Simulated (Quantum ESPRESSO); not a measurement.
# Structure of TlBr

TlBr in the cubic space group Fm3̄m, a = 6.417 Å. The picture shows the structure after relaxing cell and atoms with LDA in Quantum ESPRESSO.

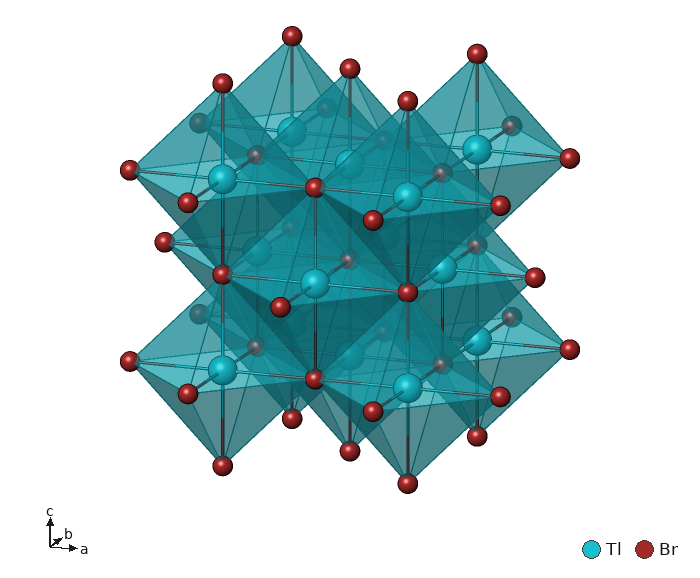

The Tl atoms sit inside the shaded polyhedra. The frame is the conventional cell. Atoms beyond the cell are drawn where they complete the neighbours of those inside.

Each Tl has six Br neighbours, 3.21 Å away, at the corners of a regular octahedron. The TlBr₆ octahedra share edges and corners with one another. Each Br is bound to six Tl. Taken together, the bonds run through the whole crystal in three dimensions.

The conventional cell holds 4 formula units in 264.3 Å³, which makes a density of 7.14 g/cm³. TlBr normally takes another structure (Pm3̄m).

Run time: 30 s on 4 MPI ranks of Arm Neoverse V2, shared host (Quantum ESPRESSO's pw.x, cell relaxation, LDA, TlBr, 2 atoms, k-mesh 6×6×6, cutoff 62 Ry).

[This study's Quantum ESPRESSO runs used version 7.5.]
